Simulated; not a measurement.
# BaF2 (Frankdicksonite, Fm-3m): from the cell to its phonons, part 2 of 2

The cell of BaF2 (Frankdicksonite, Fm-3m) is at rest. What are its phonons? After the zone centre comes a 4×4×4 q mesh on a 8×8×8 k mesh.

DFT LDA, scalar-relativistic, plane waves, PAW; PAW set soft_1.

So far. Step 2 (Linear response at the zone centre): Before it was imposed, the acoustic sum rule was missed by 5.0e-4 eV/Å² and the charge sum rule by 2.9e-5 e. Small misses are needed for a sound result but don't prove that mesh and cutoff are converged. The lowest optical mode is real, 200 cm⁻¹.

### Step 3. Phonons on a q mesh

Stability and thermal properties need the whole zone. Linear response on a 4×4×4 q mesh gives force constants as far as a supercell of that size would, and the tensors from the zone-centre run are typed in so that the long-range dipole term is interpolated apart.

input.yaml

```yaml
crystal:
  lattice:
    - [0.0, 3.0219807682, 3.0219807682]
    - [3.0219807682, 0.0, 3.0219807682]
    - [3.0219807682, 3.0219807682, 0.0]
  atoms:
    - { symbol: Ba, position: [0.0, 0.0, 0.0] }
    - { symbol: F, position: [0.25, 0.25, 0.25] }
    - { symbol: F, position: [0.75, 0.75, 0.75] }
kpoints:
  mp_grid: { grid: [8, 8, 8] }
hamiltonian:
  xc: lda
  pseudopotentials: { kind: paw, paw: { folder: soft_1 }, xc_functional: pbe }
scf:
  occupations: { method: fixed }
output:
  eigenvalues: true
phonons:
  method: dfpt
  qmesh: [4, 4, 4]
  temperatures: { t_max: 1000, t_step: 50 }
  qpath:
    path:
      - [[0.0, 0.0, 0.0], [0.5, 0.0, 0.5], [0.625, 0.25, 0.625]]
      - [[0.375, 0.375, 0.75], [0.0, 0.0, 0.0], [0.5, 0.5, 0.5], [0.5, 0.25, 0.75], [0.5, 0.0, 0.5]]
    npoints: 10
  non_analytic_term:
    high_frequency_dielectric_tensor: [[2.4688, 0.0, 0.0], [0.0, 2.4688, 0.0], [0.0, 0.0, 2.4688]]
    born_effective_charges:
      - { species: Ba, tensor: [[2.6396, 0.0, 0.0], [0.0, 2.6396, 0.0], [0.0, 0.0, 2.6396]] }
      - { species: F, tensor: [[-1.3198, 0.0, 0.0], [0.0, -1.3198, 0.0], [0.0, 0.0, -1.3198]] }
      - { species: F, tensor: [[-1.3198, 0.0, 0.0], [0.0, -1.3198, 0.0], [0.0, 0.0, -1.3198]] }
    source: "zone-centre run at this cell"
```

The run is started by

```sh
dft run input.yaml --threads 4 --pin off --max-ram 10240MiB --backend cpu --events-out ev --progress --plain --runs-dir out
```

Numbers of over 12 decimals in the logs are rounded to 6 here.

Log:

```text
Warning: phonons: the dynamical matrix that this run interpolates holds no multipole term above the dipole-dipole one, and a site of this crystal is no centre of inversion, so its interpolated transverse optical and acoustic branches and sound speeds can stay off near Gamma, and the density of states and the thermodynamics with them. What a run solves at a wave vector of phonons.qpoints, Gamma apart, where the deck admits one, is free of this, and under fd what a larger phonons.supercell samples
[...]
Crystal: 3 atoms, lattice volume = 55.196 Å³
Basis set: ecut = 420 eV, 1067 PW (Γ), exchange–correlation on 60×60×60 points (8 copies of the dense FFT grid, shifted against one another)
Bands: 16, of which v1, the nominal top of the filled ones, is band 12 counted from 1 (11 counted from 0)
Symmetry: 48 space group operations
k-points: 29 of 512
[...]
SCF iter   1: F=—  HF=-7376.894011 eV  |F-HF|=—  |Δ(HF+E_count)|=         —  Δρ=1.62e-1  dr2=1.26e1  ethr=3.10e-3  ⟨swp⟩=5.2  Hψ=2540  notcnv=0  defer=36
[...]
SCF iter  10: F=-7373.477776 eV  HF=-7373.477776 eV  |F-HF|=9.09e-13  |Δ(HF+E_count)|=  8.19e-12  Δρ=1.45e-8  dr2=1.11e-13  ethr=1.00e-12  ⟨swp⟩=5.0  Hψ=1804  notcnv=0
SCF 1 converged in 10 iterations: F = -7373.477776 eV  dr2 = 1.11e-13
[...]
NSCF: frozen V_eff on 29 k-points
[...]
DFPT response loops at q = (0, 0, 0) (fractional): preconditioner auto → none (the input reference at scf.mixing.eps_inf says where Resta's filter doesn't serve); β = 0.50; Broyden in place of MSR1
[...]
SCF converged after 10 iterations
Free energy (F): -7373.477776 eV
[...]
Internal energy: -7373.477776 eV  (E = F + TS)
E sigma→0 (E₀):  -7373.477776 eV
Fermi energy:    3.471493 eV
[...]
--- Band table (eV; the first three rows and the last of 29) ---
  k-point 0: bands = [... 8 lower, 1.6760, 3.3046, 3.3046, 3.3046, 10.2350, 12.9160, 12.9160, 15.4888]
  k-point 1: bands = [... 8 lower, 1.8811, 3.1833, 3.2877, 3.2877, 10.6141, 12.8949, 12.8949, 15.2592]
  k-point 2: bands = [... 8 lower, 2.3672, 2.9441, 3.2631, 3.2631, 11.4581, 12.8759, 12.8759, 14.6845]
  k-point 28: bands = [... 8 lower, 3.0386, 3.0796, 3.0796, 3.1319, 10.9076, 13.5855, 13.7771, 13.7771]
--- Phonons (Γ-DFPT): 2 representative perturbations + reference (Σ response iterations 6) ---
  ASR residual: 1.140e-5 → 0.000e0 eV/Å²; symmetrization residual: 2.062e-6 eV/Å²
  ASR residual per site (eV/Å²): 8.37e-7 1.14e-5 1.14e-5
  Γ frequencies (cm⁻¹): 0.00 0.00 0.00 200.02 200.02 200.02 255.45 255.45 255.45
--- Phonons (arbitrary-q DFPT): 8 irreducible q on the 4×4×4 mesh ---
  q = [0.0000, 0.0000, 0.0000] (star 1, of the zone-centre solve; hermiticity 9.42e-7, symmetrization 2.19e-13): -0.00 -0.00 0.00 200.02 200.02 200.02 255.45 255.45 255.45
  q = [0.0000, 0.0000, 0.2500] (star 8, 2 solved perturbations on 288 of 512 k-point pairs; hermiticity 2.12e-7, symmetrization 8.63e-14): 48.15 48.15 104.18 205.48 205.48 240.42 246.53 246.53 332.52
[...]
q = [0.0000, 0.2500, 0.2500] (star 6, 4 solved perturbations in 528 linear systems a pass and spin channel, the states on 164 of 512 k-point pairs; hermiticity 4.06e-7, symmetrization 5.20e-14): 62.59 62.59 113.43 197.54 197.54 218.21 249.40 249.40 342.62
[...]
sum rule: each row above includes the acoustic sum rule's correction from the zone centre's row sums; it moved no ω² by more than (0.40 cm⁻¹)²
  mesh force constants: q→R imaginary residual 2.04e-18; ASR residual 1.140e-5 → 0.000e0 eV/Å²; symmetrization residual 5.329e-15 eV/Å²
  interpolated dispersion: 63 rows × 9 modes
  density of states and harmonic sums: on the 20×20×20 q-mesh, interpolated from the force constants of a 4×4×4 supercell (with the dipole–dipole term of supplied tensors)
  largest difference from the sums on the solved wave vectors: F 1.24e-2 eV, S 1.64e-5 and C_V 3.99e-6 eV/K
  zero-point energy: 0.106495 eV/cell   skipped modes (ω ≤ 0): 3   left out of the sums: 4.17e-5 of the cell's modes: C_V's classical limit lies that fraction below 3 k_B per atom; for a crystal, a wire or a layer, F and S can be off by more, and a phonons.interpolated_qmesh denser along its periods is the remedy for the sampling
```

It took 71 s on 4 threads of Intel Xeon Platinum 8488C (Sapphire Rapids), shared host; peak memory 1.3 GiB.

This step gave:

```
sum-rule residual before enforcement                       : 1.14e-5 eV/Å²
lowest frequency on the path                               : 0 cm⁻¹
highest frequency on the path or at a solved wavevector    : 352.9 cm⁻¹
mean frequency                                             : 190.9 cm⁻¹
Debye temperature (second moment)                          : 382 K
logarithmic mean frequency                                 : 172 cm⁻¹
lowest mode on the q mesh (acoustic modes at Γ apart)      : 48.15 cm⁻¹
zero-point energy per atom                                 : 35.5 meV
heat capacity at 300 K                                     : 23.06 J/(mol atoms K)
vibrational entropy at 300 K                               : 30.72 J/(mol atoms K)
edges of the widest gap between branches, on path and mesh : 255.4, 301.6 cm⁻¹
```

Frequencies (cm⁻¹) solved at each irreducible wavevector; negative means imaginary. Frequencies by wavevector, by row:

| q in reciprocal lattice units | star | mode 1 | mode 2 | mode 3 | mode 4 | mode 5 | mode 6 | mode 7 | mode 8 | mode 9 |
| --- | --- | --- | --- | --- | --- | --- | --- | --- | --- | --- |
| 0 0 0 | 1 | 0 | 0 | 0 | 200 | 200 | 200 | 255.4 | 255.4 | 255.4 |
| 0 0 0.25 | 8 | 48.1 | 48.1 | 104.2 | 205.5 | 205.5 | 240.4 | 246.5 | 246.5 | 332.5 |
| 0 0 -0.5 | 4 | 67.6 | 67.6 | 157.2 | 214.1 | 214.1 | 229.8 | 234.4 | 234.4 | 301.6 |
| 0 0.25 0.25 | 6 | 62.6 | 62.6 | 113.4 | 197.5 | 197.5 | 218.2 | 249.4 | 249.4 | 342.6 |
| 0 0.25 -0.5 | 24 | 82.6 | 104.2 | 147.4 | 188.4 | 201.4 | 204.1 | 238.2 | 246.6 | 318.9 |
| 0 0.25 -0.25 | 12 | 71.5 | 99.2 | 134.7 | 192.9 | 210.8 | 221.4 | 226.5 | 253.2 | 317 |
| 0 -0.5 -0.5 | 3 | 96.3 | 96.3 | 163.9 | 164.8 | 195.4 | 195.4 | 240.2 | 240.2 | 329.3 |
| 0.25 -0.5 -0.25 | 6 | 102.4 | 133.5 | 133.5 | 169.6 | 190.6 | 219.8 | 219.8 | 255.1 | 315.5 |

Interpolated from a 4×4×4 q mesh, with the LO-TO term (at Γ the limit along the path; where Γ stands inside the path, tables give the limit on arrival). The phonon branches at the labelled points (cm⁻¹):

| point | branch 1 | branch 2 | branch 3 | branch 4 | branch 5 | branch 6 | branch 7 | branch 8 | branch 9 |
| --- | --- | --- | --- | --- | --- | --- | --- | --- | --- |
| Γ | 0 | 0 | 0 | 200 | 200 | 255 | 255 | 255 | 353 |
| X | 96 | 96 | 164 | 165 | 195 | 195 | 240 | 240 | 329 |
| U | 89 | 124 | 145 | 174 | 196 | 205 | 235 | 247 | 319 |
| jump to K | 89 | 124 | 145 | 174 | 196 | 205 | 235 | 247 | 319 |
| Γ | 0 | 0 | 0 | 200 | 200 | 255 | 255 | 255 | 353 |
| L | 68 | 68 | 157 | 214 | 214 | 230 | 234 | 234 | 302 |
| W | 102 | 134 | 134 | 170 | 191 | 220 | 220 | 255 | 316 |
| X | 96 | 96 | 164 | 165 | 195 | 195 | 240 | 240 | 329 |

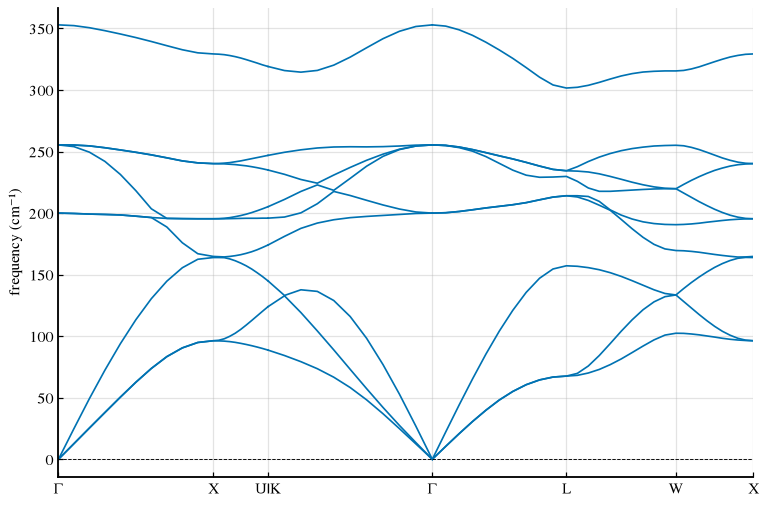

Phonon branches along the path.

The phonon density of states has structure finer than the step of the table below, so its rows give means over 20 cm⁻¹, whole bins alone (the curve runs from 2.5 to 352 cm⁻¹). Peaks (cm⁻¹: height): 92.5: 0.0398, 147.5: 0.0419, 197.5: 0.124, 252.5: 0.106, 317.5: 0.053.

Tetrahedra on a 20×20×20 mesh, mean over bins of 5 cm-1. Interpolated from a 4×4×4 q mesh. Table of phonon density of states by wavenumber; means over each step:

| wavenumber (cm⁻¹) | phonon density of states (1/cm⁻¹/cell) |
| --- | --- |
| 20 | 0.00154 |
| 40 | 0.00627 |
| 60 | 0.0197 |
| 80 | 0.0381 |
| 100 | 0.0283 |
| 120 | 0.0174 |
| 140 | 0.0293 |
| 160 | 0.0122 |
| 180 | 0.0190 |
| 200 | 0.0830 |
| 220 | 0.0505 |
| 240 | 0.0680 |
| 260 | 0.0266 |
| 280 | 0 |
| 300 | 0.00483 |
| 320 | 0.0345 |
| 340 | 0.0103 |

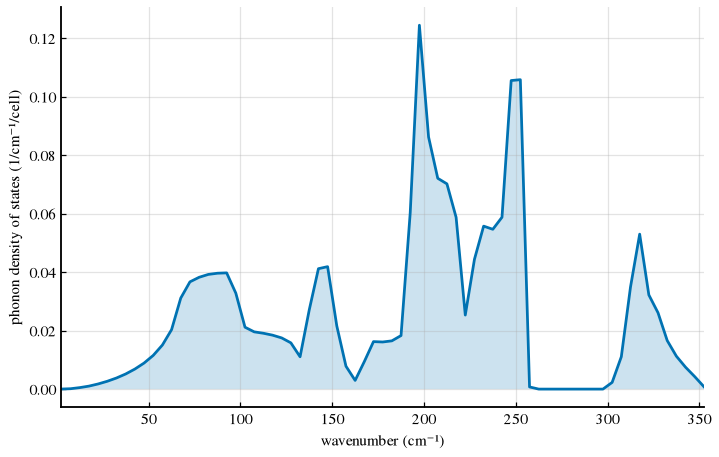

Phonon density of states, plotted against wavenumber.

The partial phonon density of states has structure finer than the step of the table below, so its rows give means over 20 cm⁻¹, whole bins alone (the curve runs from -10 to 373 cm⁻¹). Peaks (cm⁻¹: height): Ba 91.1: 0.0365, 144.0: 0.0387, 199.4: 0.0106; F 196.9: 0.101, 249.9: 0.108, 317.3: 0.0466.

Phonopy on the run's constants, 17x17x17 mesh, Gaussian sigma 2.7 cm-1. Interpolated from a 4×4×4 q mesh. Table of partial phonon density of states by wavenumber; means over each step; values in 1/cm⁻¹/cell:

| wavenumber (cm⁻¹) | Ba | F |
| --- | --- | --- |
| 0 | 5.7e-5 | 1.6e-5 |
| 20 | 0.00126 | 3.3e-4 |
| 40 | 0.00518 | 0.00117 |
| 60 | 0.0168 | 0.00293 |
| 80 | 0.0337 | 0.00418 |
| 100 | 0.0257 | 0.00251 |
| 120 | 0.0160 | 0.00154 |
| 140 | 0.0276 | 0.00180 |
| 160 | 0.00884 | 0.00339 |
| 180 | 7.1e-4 | 0.0175 |
| 200 | 0.00729 | 0.0765 |
| 220 | 0.00266 | 0.0478 |
| 240 | 0.00103 | 0.0670 |
| 260 | 2.5e-4 | 0.0264 |
| 280 | 0 | 0 |
| 300 | 8.8e-5 | 0.00434 |
| 320 | 0.00144 | 0.0335 |
| 340 | 0.00136 | 0.00892 |
| 360 | 8.5e-5 | 3.4e-4 |

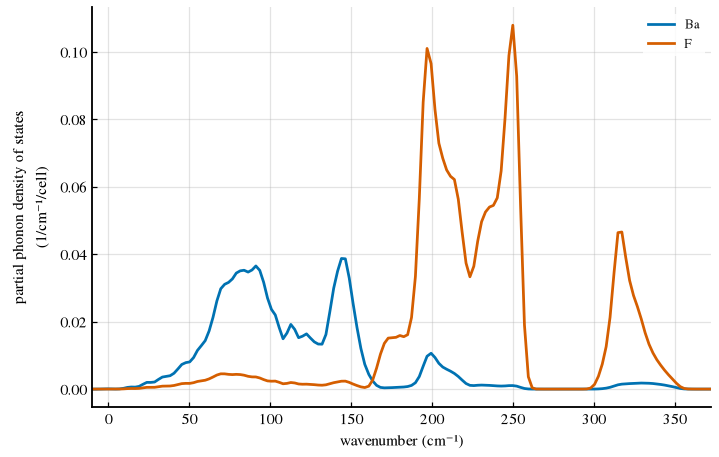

Partial phonon density of states against wavenumber.

Harmonic thermodynamic functions per atom, from the density of states. Interpolated from a 4×4×4 q mesh. Thermodynamic functions, by row:

| T (K) | F_vib (meV/atom) | S (J/mol-atom/K) | C_V (J/mol-atom/K) |
| --- | --- | --- | --- |
| 0 | 35.5 | 0 | 0 |
| 50 | 35.08 | 2.714 | 5.572 |
| 100 | 32.01 | 9.332 | 13.99 |
| 200 | 15.59 | 21.74 | 21.04 |
| 300 | -11.83 | 30.72 | 23.06 |
| 400 | -47.32 | 37.48 | 23.85 |
| 500 | -89.04 | 42.84 | 24.23 |
| 600 | -135.8 | 47.28 | 24.45 |
| 700 | -186.8 | 51.06 | 24.58 |
| 800 | -241.5 | 54.35 | 24.66 |
| 900 | -299.4 | 57.26 | 24.72 |
| 1000 | -360.1 | 59.87 | 24.76 |

Harmonic mean-square displacement, third of the trace. Interpolated from a 4×4×4 q mesh. Mean square displacements, by row:

| T (K) | Ba1 U_eq (Å²) | F2 U_eq (Å²) | F3 U_eq (Å²) |
| --- | --- | --- | --- |
| 0 | 0.0013 | 0.00427 | 0.00427 |
| 100 | 0.00275 | 0.00552 | 0.00552 |
| 300 | 0.00751 | 0.01181 | 0.01181 |
| 600 | 0.01487 | 0.02259 | 0.02259 |

Symmetry leaves 8 wavevectors to solve. The lowest mode among them, the acoustic zeros apart, lies at q = (0, 0, 0.25) and is real, 48.1 cm⁻¹.

### Step 4. Another isotope

An isotope changes the mass and not the force constants, so no new electronic calculation is needed; the shifts show which modes move this element.

The same force constants with the mass of Ba changed from 137.327 to 133.905 u (phonopy, no LO-TO term). Both lists are sorted by frequency; levels can cross, so a row need not hold one and the same mode. Modes under 3 cm⁻¹ are left out. Isotope shifts, by row:

| q | rank | natural mass (cm⁻¹) | changed mass (cm⁻¹) |
| --- | --- | --- | --- |
| 0 0 0 | 4 | 200 | 200.6 |
| 0 0 0 | 5 | 200 | 200.6 |
| 0 0 0 | 6 | 200 | 200.6 |
| 0 0 0 | 7 | 255.4 | 255.4 |
| 0 0 0 | 8 | 255.4 | 255.4 |
| 0 0 0 | 9 | 255.4 | 255.4 |
| 0 0 0.25 | 1 | 48.15 | 48.66 |
| 0 0 0.25 | 2 | 48.15 | 48.66 |
| 0 0 0.25 | 3 | 104.2 | 105.3 |
| 0 0 0.25 | 4 | 205.5 | 205.9 |
| 0 0 0.25 | 5 | 205.5 | 205.9 |
| 0 0 0.25 | 6 | 240.4 | 240.4 |
| 0 0 0.25 | 7 | 246.5 | 246.5 |
| 0 0 0.25 | 8 | 246.5 | 246.5 |
| 0 0 0.25 | 9 | 332.5 | 333.2 |
| 0 0 -0.5 | 1 | 67.58 | 68.33 |
| 0 0 -0.5 | 2 | 67.58 | 68.33 |
| 0 0 -0.5 | 3 | 157.2 | 159 |
| 0 0 -0.5 | 4 | 214.1 | 214.4 |
| 0 0 -0.5 | 5 | 214.1 | 214.4 |
| 0 0 -0.5 | 6 | 229.8 | 229.9 |
| 0 0 -0.5 | 7 | 234.4 | 234.4 |
| 0 0 -0.5 | 8 | 234.4 | 234.4 |
| 0 0 -0.5 | 9 | 301.6 | 301.6 |
| 0 0.25 0.25 | 1 | 62.59 | 63.25 |
| 0 0.25 0.25 | 2 | 62.59 | 63.25 |
| 0 0.25 0.25 | 3 | 113.4 | 114.7 |
| 0 0.25 0.25 | 4 | 197.5 | 197.9 |
| 0 0.25 0.25 | 5 | 197.5 | 197.9 |
| 0 0.25 0.25 | 6 | 218.2 | 218.2 |
| 0 0.25 0.25 | 7 | 249.4 | 249.4 |
| 0 0.25 0.25 | 8 | 249.4 | 249.4 |
| 0 0.25 0.25 | 9 | 342.6 | 343.2 |

A mode of this element alone would shift by +1.27 %. The highest zone-centre frequency without the field goes from 255.4 to 255.4 cm⁻¹ (+0.0 %). The product of the frequency ratios over all optical modes at Γ is 1.008; the product rule, (m/m′)^(3k/2) (M′/M)^(3/2) with k = 1 such atoms and M the mass of the cell, gives 1.008.

### Step 5. What came out

```yaml
space_group_within_0p01_a: Fm-3m
volume_per_atom: 18.4 Å³
gap_on_the_k_mesh: 6.76 eV
highest_optical_mode_at_the_zone_centre_no_lo_to_term: 255 cm⁻¹
top_of_the_zone_centre_spectrum_with_the_field: 353 cm⁻¹
lowest_optical_zone_centre_mode: 200 cm⁻¹
mean_high_frequency_dielectric_constant: 2.47
mean_static_dielectric_constant: 7.69
largest_born_charge_third_of_the_trace: 2.64 e
lowest_mode_on_the_q_mesh_acoustic_modes_at_gamma_apart: 48.1 cm⁻¹
highest_frequency_on_the_path_or_at_a_solved_wavevector: 353 cm⁻¹
zero_point_energy_per_atom: 35.5 meV
heat_capacity_at_300_k: 23.1 J/(mol atoms K)
vibrational_entropy_at_300_k: 30.7 J/(mol atoms K)
debye_temperature_second_moment: 382 K
imaginary_modes_on_the_4x4x4_q_mesh: none
```

What this shows: The structure is a minimum as far as tested: no mode is imaginary at the 8 irreducible wavevectors of the 4×4×4 mesh, and the softest away from the acoustic zeros lies at 48 cm⁻¹. Without the field, the optical modes at Γ span 200 to 255 cm⁻¹. The highest mode in this list at Γ, 255.4 cm⁻¹, is mostly motion of F (100 % of the kinetic energy). With the macroscopic field of the longitudinal modes the top of the zone-centre spectrum lies at 353 cm⁻¹, against 255 cm⁻¹ without it. Lattice motion raises the mean dielectric constant from 2.469 to 7.685. The strongest infrared line is at 200 cm⁻¹. Averaged over orientations, the strongest Raman line at 532 nm and 300 K is at 255 cm⁻¹. On the path and the mesh, the widest gap between branches runs from 255 to 302 cm⁻¹. The program warns that the interpolation holds no quadrupole term, so branches close to Γ can be off in this crystal. Spin-orbit coupling is left out, which can matter for the heavy elements here. The PAW files were made for PBE and serve the other functionals too. These are harmonic frequencies at zero temperature: anharmonic shifts, linewidths and thermal expansion are left out.

[Logs are printed without paths, hosts, clocks, repeated set-up lines and the standing remarks that a program may print on its own settings, such as how far it seeks lower states.]

[Hosts, paths, dates, database ids (printed as entryN), source tags and the programs' standing remarks are cut or masked in the printed files.]
